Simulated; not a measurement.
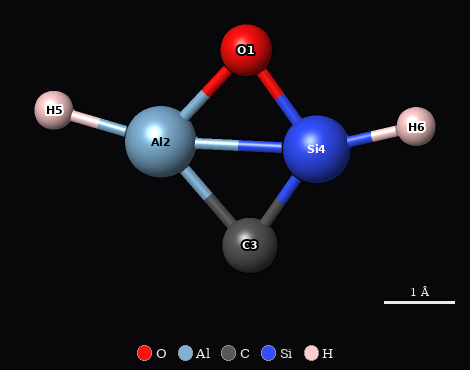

Figure 1. The structure as given in the input (ball-and-stick view, seen at a tilt; atoms are numbered from 1 in the order of the input). Sticks mark near contacts. Bond lengths as drawn: Al–C 1.96 Å, Al–H 1.63 Å, Al–O 1.90 Å, Al–Si 2.30 Å, C–Si 1.77 Å, H–Si 1.53 Å and O–Si 1.75 Å.

**Run report: CH₂AlOSi (charge −1), geometry relaxation**

The run: geometry relaxation of CH₂AlOSi, charge −1. Method and program: RKS PBE0-D4/def2-TZVPD.

Figures and captions count atoms from 1; the log counts them from 0 in places.

Input file
```yaml
crystal:
  periodic: [false, false, false]
  atoms:
    - {symbol: O, position_ang: [-0.557158, -1.139745, 0.223489]}
    - {symbol: Al, position_ang: [0.824911, -0.324410, -0.788954]}
    - {symbol: C, position_ang: [0.528367, 1.494922, -0.117545]}
    - {symbol: Si, position_ang: [-0.692633, 0.528935, 0.720917]}
    - {symbol: H, position_ang: [1.715055, -1.262020, -1.774233]}
    - {symbol: H, position_ang: [-1.818542, 0.702318, 1.736326]}
basis:
  gaussian: {orbitals: def2-TZVPD}
total_charge: -1
hamiltonian: {xc: pbe0, dispersion: d4}
relax: {f_tol: 0.005, max_steps: 200}
```

Machine: 2 threads of Arm Neoverse V2, 95 GiB of memory available, shared host.

Command:
```bash
dft run in.yaml --threads 2 --pin off --events-out ev --progress --plain --max-ram 4352MiB
```

Output
```
Functional definition: PBE0
  name "PBE0"
  cite "Adamo & Barone, J. Chem. Phys. 110, 6158 (1999) doi:10.1063/1.478522"
  cite "Perdew, Burke & Ernzerhof, Phys. Rev. Lett. 77, 3865 (1996) doi:10.1103/PhysRevLett.77.3865"
  parent pbe
  parameter a = 0.25
  parameter kappa = 0.804
  parameter beta = 0.06672455060314922
  exchange = (1 - a)*pbe_x(kappa = kappa, mu = beta*pi^2/3) + a*exact_x
  correlation = pbe_c(beta = beta)
1050 factors; their error is unknown
mean field evaluation 1: about -17574.1693 eV, gradient 5.5e1 eV
mean field evaluation 2: about -17516.2536 eV, gradient 1.1e2 eV
mean field evaluation 4: about -17581.2630 eV, gradient 2.3e1 eV
mean field evaluation 8: about -17582.3770 eV, gradient 2.1e-1 eV
mean field evaluation 16: about -17582.4035 eV, gradient 1.6e-4 eV
mean field -17582.40350483 eV, -646.1414110212 hartree, gradient 2.3e-5 eV, S^2 0.000000; 0 other end points of the search recorded, 0 dependent functions left out
the calculation of the forces begins
reference -17582.40354269 eV, -646.1414124129 hartree; 22, 22 occupied and 159, 159 virtual orbitals, 1050 factors
relax step   1: F+E_penalty+E_count = -17582.54678204 eV  Δ(F+E_penalty+E_count) = +0.000e0 eV  max|allowed force component| = 1.538e0 eV/Å  Δτ_max = 0.0000 Å  (30 SCF iters, accepted)
these checks for a lower state are left out or cut short: starts, cluster_reference, orbital_swaps, neighbouring_geometries, increment
1050 factors; their error is unknown
mean field -17582.45707202 eV, -646.1433795793 hartree, gradient 2.2e-5 eV, S^2 0.000000; 0 other end points of the search recorded, 0 dependent functions left out
the calculation of the forces begins
reference -17582.45710979 eV, -646.1433809674 hartree; 22, 22 occupied and 159, 159 virtual orbitals, 1050 factors
relax step   2: F+E_penalty+E_count = -17582.60098498 eV  Δ(F+E_penalty+E_count) = -5.420e-2 eV  max|allowed force component| = 9.738e-1 eV/Å  Δτ_max = 0.0220 Å  (34 SCF iters, accepted)
these checks for a lower state are left out or cut short: starts, cluster_reference, orbital_swaps, neighbouring_geometries, increment
1050 factors; their error is unknown
mean field evaluation 32: about -17582.4840 eV, gradient 2.6e-5 eV
mean field -17582.48402624 eV, -646.1443701286 hartree, gradient 2.6e-5 eV, S^2 0.000000; 0 other end points of the search recorded, 0 dependent functions left out
the calculation of the forces begins
reference -17582.48406390 eV, -646.1443715126 hartree; 22, 22 occupied and 159, 159 virtual orbitals, 1050 factors
relax step   3: F+E_penalty+E_count = -17582.62876284 eV  Δ(F+E_penalty+E_count) = -2.778e-2 eV  max|allowed force component| = 1.066e-1 eV/Å  Δτ_max = 0.0354 Å  (34 SCF iters, accepted)
these checks for a lower state are left out or cut short: starts, cluster_reference, orbital_swaps, neighbouring_geometries, increment
1050 factors; their error is unknown
mean field -17582.48440214 eV, -646.1443839425 hartree, gradient 1.8e-5 eV, S^2 0.000000; 0 other end points of the search recorded, 0 dependent functions left out
the calculation of the forces begins
reference -17582.48443980 eV, -646.1443853267 hartree; 22, 22 occupied and 159, 159 virtual orbitals, 1050 factors
relax step   4: F+E_penalty+E_count = -17582.62907968 eV  Δ(F+E_penalty+E_count) = -3.168e-4 eV  max|allowed force component| = 1.217e-2 eV/Å  Δτ_max = 0.0033 Å  (36 SCF iters, accepted)
these checks for a lower state are left out or cut short: starts, cluster_reference, orbital_swaps, neighbouring_geometries, increment
1050 factors; their error is unknown
mean field -17582.48441557 eV, -646.1443844362 hartree, gradient 6.1e-5 eV, S^2 0.000000; 0 other end points of the search recorded, 0 dependent functions left out
the calculation of the forces begins
reference -17582.48445323 eV, -646.1443858204 hartree; 22, 22 occupied and 159, 159 virtual orbitals, 1050 factors
relax step   5: F+E_penalty+E_count = -17582.62908892 eV  Δ(F+E_penalty+E_count) = -9.243e-6 eV  max|allowed force component| = 7.773e-3 eV/Å  Δτ_max = 0.0005 Å  (24 SCF iters, accepted)
these checks for a lower state are left out or cut short: starts, cluster_reference, orbital_swaps, neighbouring_geometries, increment
1050 factors; their error is unknown
mean field -17582.48442219 eV, -646.1443846794 hartree, gradient 7.5e-5 eV, S^2 0.000000; 0 other end points of the search recorded, 0 dependent functions left out
the calculation of the forces begins
reference -17582.48445985 eV, -646.1443860635 hartree; 22, 22 occupied and 159, 159 virtual orbitals, 1050 factors
relax step   6: F+E_penalty+E_count = -17582.62909381 eV  Δ(F+E_penalty+E_count) = -4.891e-6 eV  max|allowed force component| = 1.011e-3 eV/Å  Δτ_max = 0.0007 Å  (25 SCF iters, accepted)
1050 factors; their error is unknown
mean field evaluation 64: about -17582.4844 eV, gradient 1.0e-3 eV
```

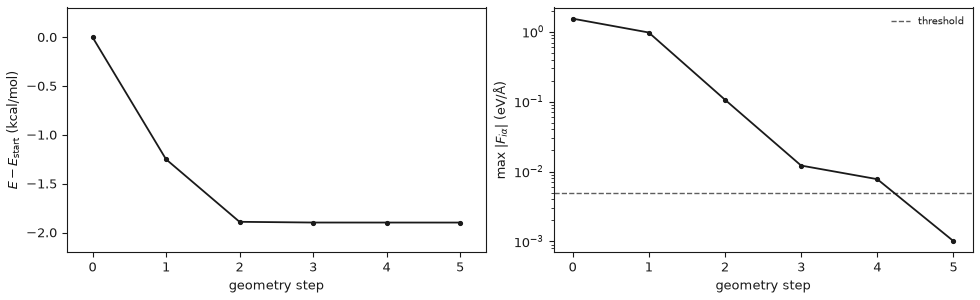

Figure 2. Progress of the relaxation, step by step (the first geometry is step 0 here and step 1 in the log).

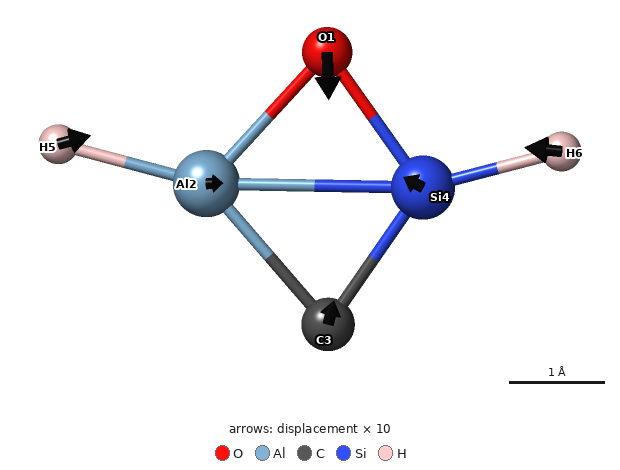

Figure 3. The starting structure with the displacements as black arrows, magnified 10 times (ball-and-stick view, seen at a tilt). The two geometries are laid on each other by the best rigid fit. The atom that moves furthest after the best rigid fit is O1 (0.051 Å). By element the largest moves are O 0.051 Å, H 0.040 Å, C 0.026 Å, Si 0.024 Å, Al 0.018 Å. Distances before and after: O1–Si4 1.747 → 1.683 Å, O1–Al2 1.897 → 1.848 Å, Al2–Si4 2.305 → 2.265 Å, C3–Si4 1.768 → 1.741 Å. Over 5 geometry steps the energy falls by 1.90 kcal/mol. Largest force component: 1.5 eV/Å at the start, 0.001 eV/Å at the end. (Atoms are counted from 1 in the order of the input.)

```
mean field -17582.48442219 eV, -646.1443846794 hartree, gradient 7.5e-5 eV, S^2 0.000000; 1 other end points of the search recorded, 0 dependent functions left out
the calculation of the forces begins
reference -17582.48445985 eV, -646.1443860635 hartree; 22, 22 occupied and 159, 159 virtual orbitals, 1050 factors
Total energy: -17582.62913148 eV, -646.1497026477 hartree
Atom 0 at    -0.538979    -1.092502     0.218274 Å, force     0.000286    -0.000516     0.000280 eV/Å
Atom 1 at     0.812628    -0.318480    -0.776938 Å, force    -0.000432     0.000776    -0.000021 eV/Å
Atom 2 at     0.514312     1.473934    -0.110280 Å, force    -0.000020    -0.001011     0.000466 eV/Å
Atom 3 at    -0.682756     0.511225     0.708432 Å, force     0.000031     0.000387    -0.000964 eV/Å
Atom 4 at     1.688323    -1.258327    -1.750098 Å, force     0.000158     0.000035    -0.000056 eV/Å
Atom 5 at    -1.793529     0.684150     1.710611 Å, force    -0.000023     0.000330     0.000295 eV/Å
Dipole moment:    -0.287731    -0.716804     0.086256 e Å
```

Trajectory as extended XYZ (Å, eV, eV/Å), 6 frames, from step=1 to step=6
```
6
Properties=species:S:1:pos:R:3:forces:R:3 step=1 energy=-17582.54678
O    -0.5572   -1.1397    0.2235    0.3996   1.5382   0.0039
Al    0.8249   -0.3244   -0.7890   -0.5625  -0.0665   0.4725
C     0.5284    1.4949   -0.1175   -0.4237  -0.6466   0.2201
Si   -0.6926    0.5289    0.7209    0.4405  -0.9096  -0.5890
H     1.7151   -1.2620   -1.7742   -0.0869   0.1067   0.0997
H    -1.8185    0.7023    1.7363    0.2331  -0.0222  -0.2071
6
Properties=species:S:1:pos:R:3:forces:R:3 step=2 energy=-17582.60099
O    -0.5510   -1.1223    0.2221    0.2374   0.9738   0.0159
Al    0.8178   -0.3257   -0.7831   -0.3796   0.0053   0.3303
C     0.5221    1.4817   -0.1151   -0.2306  -0.3494   0.1203
Si   -0.6890    0.5220    0.7162    0.3236  -0.6333  -0.4248
H     1.7033   -1.2525   -1.7619   -0.0144   0.0090   0.0146
H    -1.8031    0.6967    1.7217    0.0636  -0.0054  -0.0563
6
Properties=species:S:1:pos:R:3:forces:R:3 step=3 energy=-17582.62876
O    -0.5387   -1.0892    0.2189   -0.0291  -0.1066   0.0009
Al    0.8106   -0.3205   -0.7757    0.0515   0.0087  -0.0427
C     0.5144    1.4716   -0.1107    0.0288   0.0470  -0.0143
Si   -0.6823    0.5120    0.7081   -0.0414   0.0461   0.0464
H     1.6897   -1.2570   -1.7510   -0.0125   0.0014   0.0111
H    -1.7936    0.6832    1.7104    0.0026   0.0033  -0.0015
6
Properties=species:S:1:pos:R:3:forces:R:3 step=4 energy=-17582.62908
O    -0.5388   -1.0925    0.2183   -0.0060   0.0056   0.0065
Al    0.8119   -0.3193   -0.7765    0.0083   0.0047  -0.0062
C     0.5148    1.4737   -0.1106   -0.0004   0.0014   0.0008
Si   -0.6827    0.5121    0.7084   -0.0021  -0.0122  -0.0011
H     1.6885   -1.2577   -1.7502   -0.0004  -0.0017   0.0000
H    -1.7937    0.6836    1.7106    0.0006   0.0022   0.0000
6
Properties=species:S:1:pos:R:3:forces:R:3 step=5 energy=-17582.62909
O    -0.5388   -1.0924    0.2183   -0.0035   0.0026   0.0035
Al    0.8122   -0.3190   -0.7767    0.0033   0.0042  -0.0018
C     0.5146    1.4738   -0.1104   -0.0005   0.0000   0.0003
Si   -0.6828    0.5118    0.7084    0.0006  -0.0078  -0.0022
H     1.6884   -1.2580   -1.7502   -0.0003  -0.0008   0.0001
H    -1.7937    0.6838    1.7106    0.0003   0.0017   0.0001
6
Properties=species:S:1:pos:R:3:forces:R:3 step=6 energy=-17582.62909
O    -0.5390   -1.0925    0.2183    0.0003  -0.0005   0.0003
Al    0.8126   -0.3185   -0.7769   -0.0004   0.0008   0.0000
C     0.5143    1.4739   -0.1103    0.0000  -0.0010   0.0005
Si   -0.6828    0.5112    0.7084    0.0000   0.0004  -0.0010
H     1.6883   -1.2583   -1.7501    0.0002   0.0000  -0.0001
H    -1.7935    0.6842    1.7106    0.0000   0.0003   0.0003
```

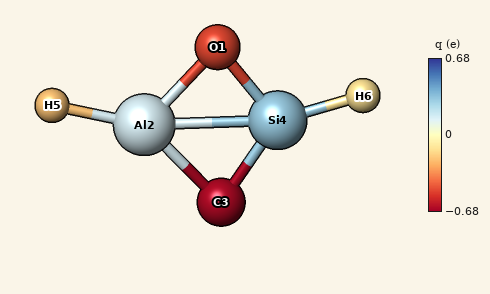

Figure 4. Mulliken charges, as the colour of each atom (ball-and-stick view, seen at a tilt; atoms are numbered from 1 in the order of the input). By element: O −0.49, Al +0.15, C −0.64, Si +0.31 and H −0.21 to −0.12 e.

Summary

- outcome: converged
- total energy: −17582.6291 eV
- mean-field energy: −17582.4845 eV
- dispersion energy: −0.1447 eV
- SCF solution under orbital rotations: stable
- largest force (length of the vector) at the end: 0.001 eV/Å
- wall time: 31 s (CPU time 60 s)
- peak memory: 0.41 GiB
